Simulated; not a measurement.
## A point defect in BN: an electron-density study

Supercell: a = 7.69 Å, b = 7.69 Å, c = 7.69 Å, α = 60.00°, β = 60.00°, γ = 60.00°.

These are results of DFT PBE, scalar-relativistic, plane waves, PAW, not measurements.

Core electrons are frozen (PAW), so the maps are meaningful between the atoms, not at the nuclei.

### 1. The defect

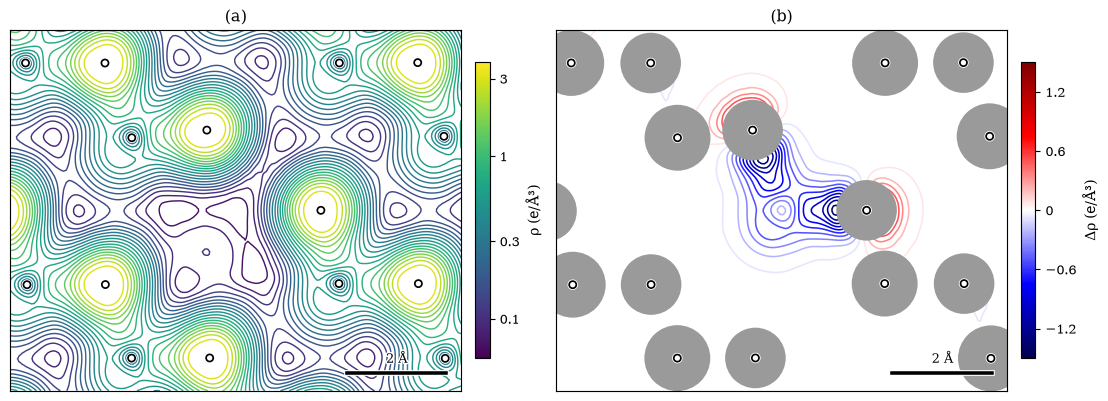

A point defect in BN, in a 54-site supercell (relaxed): (a) valence pseudo-density and (b) its difference from the perfect crystal, on a plane through the defect site (centre) and two of its neighbours; periodic copies of the defect may show near the edges. Circles mark nuclei; grey discs cover the cores in (b).

Host space group F-43m; k mesh 2×2×2, Gaussian smearing of 0.05 eV; spin-polarised. The host cell comes from a database of computed structures, not from a measurement. Periodic copies of the defect are only 7.7 Å apart, so its states may overlap. The defect started at one place with small seeded moments; other sites and spin states weren't tried.

Which defect is it: interstitial Li, interstitial H or a boron vacancy?

Answer. A boron vacancy: the site holds no atom, and the density that its bonds or shells gave is missing. Counted by group (filled d shells left out), the cell holds 3 valence electrons fewer than the perfect one.

### 2. Spin

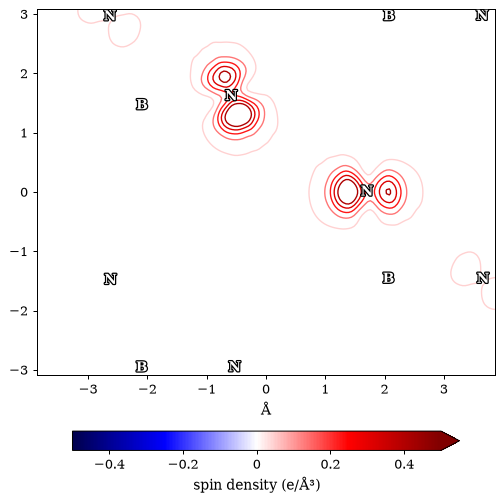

A boron vacancy in BN (54-site supercell, relaxed). Spin density (up less down): a map on a plane through the defect site (centre) and two of its neighbours; periodic copies of the defect may show near the edges.

What does the spin density show?

Answer. The supercell carries 1.2 μB, not a whole number, so levels are partly filled under the smearing.
- The unpaired spin is partly localised: about 55 % of it stands above the even share that like atoms far from the site hold, and about 80 % lies on the four atoms within 1.8 Å of the site, out of 53. The largest shares are on four N atoms 1.7 Å from the site (80 % together).
- Shares are sums over atomic cells sized by the Bader volumes.
- The cell has no gap at its Fermi level, so the moment rests on partly filled levels; PBE's spreading of carriers and the small cell can cause this, and an isolated defect may keep a whole moment.
- Semilocal functionals tend to spread such a state over equivalent atoms; it may sit on fewer of them in truth.

### 3. States near the Fermi level

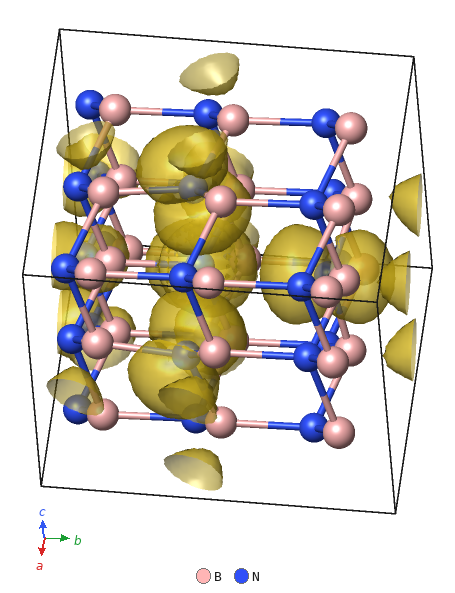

A boron vacancy in BN (54-site supercell, relaxed). Density of the Kohn–Sham states between −0.25 and +0.25 eV from the Fermi level, scaled to one electron: yellow surface at 0.008 1/Å³, in the supercell (defect at the centre) seen at an oblique angle.

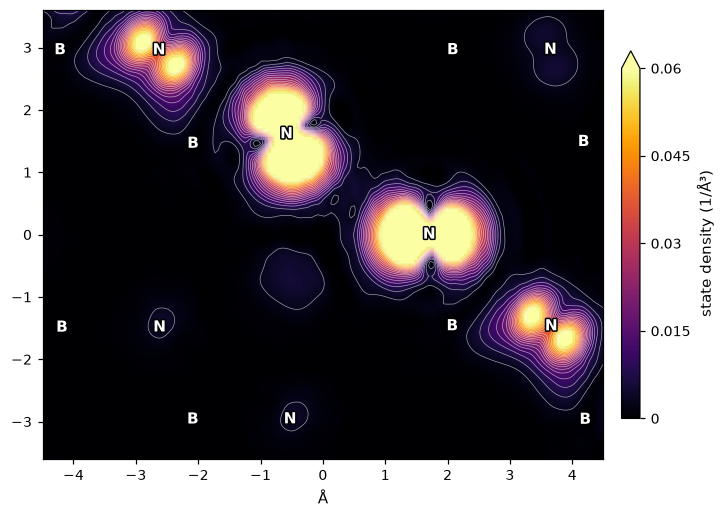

The same field as a map on a plane through the defect site (centre) and two of its neighbours; periodic copies of the defect may show near the edges.

Describe this state.

Answer. The summed density of these states is partly localised: about 35 % of it stands above the even share that like atoms far from the site hold, and about 60 % lies on the four atoms within 1.8 Å of the site, out of 53. The largest shares are on four N atoms 1.7 Å from the site (60 % together).
- Shares are sums over atomic cells sized by the Bader volumes.
- Semilocal functionals tend to spread such a state over equivalent atoms; it may sit on fewer of them in truth.
- Projected on a minimal set of atomic orbitals, a measure other than the cells, its character is N 2p (over 95 %).
- The window holds 2.1 one-electron states a cell.
- The perfect supercell's gap on this k mesh is 4.5 eV (semilocal functionals narrow gaps, and a coarse mesh can miss the band edges).

### 4. Changing the charge

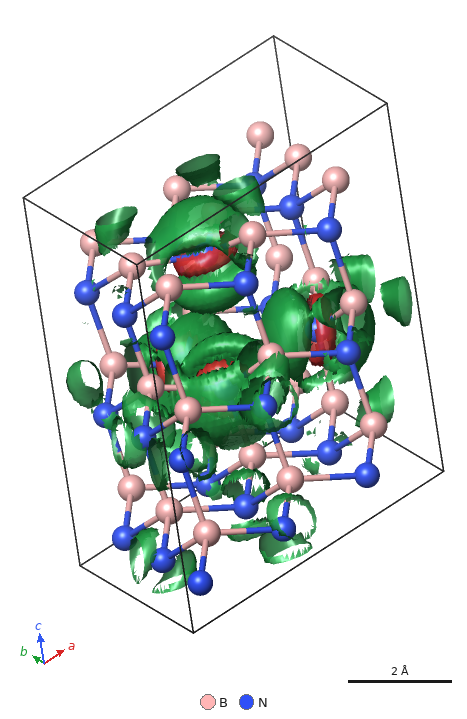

*A boron vacancy in BN (54-site supercell, charge −2 at the neutral defect's positions). Change of density from the neutral defect, for each electron added, positive where density is gained: green surfaces at +0.008 and red ones at −0.008 1/Å³, in the supercell (defect at the centre) seen slightly off an axis (the regions close to the nuclei are left out). Cores are masked to 0.7 Å (B) and 0.6 Å (N).*

Host space group F-43m; k mesh 2×2×2, Gaussian smearing of 0.05 eV; spin-polarised; the charge is compensated by a uniform background, with no correction for the cell's size. The host cell comes from a database of computed structures, not from a measurement. Periodic copies of the defect are only 7.7 Å apart, so its states may overlap. The defect started at one place with small seeded moments; other sites and spin states weren't tried.

Where does the charge come from or go?

Answer. The map is the change of the whole density, so it holds the host's screening as well as the carrier: about 15 % of it stands above the even share that like atoms far from the site hold, and about 35 % lies on the four atoms within 1.8 Å of the site, out of 53. The largest shares are on four N atoms 1.7 Å from the site (35 % together).
- Shares are sums over atomic cells sized by the Bader volumes.
- The moment goes from 1.2 to 1.0 μB; a value that isn't whole means levels partly filled under the smearing.
- The neutral cell has no gap at its Fermi level: its highest electrons sit in a partly filled band, so moments needn't be whole; PBE's narrow gaps, its spreading of carriers and the small cell can add to this.

Run times: 2.8 min (neutral defect), 1.9 s (perfect supercell), 16 s (state densities) and 2.8 min (charged defect), on 4 threads of Arm Neoverse V2, with other jobs on the host.
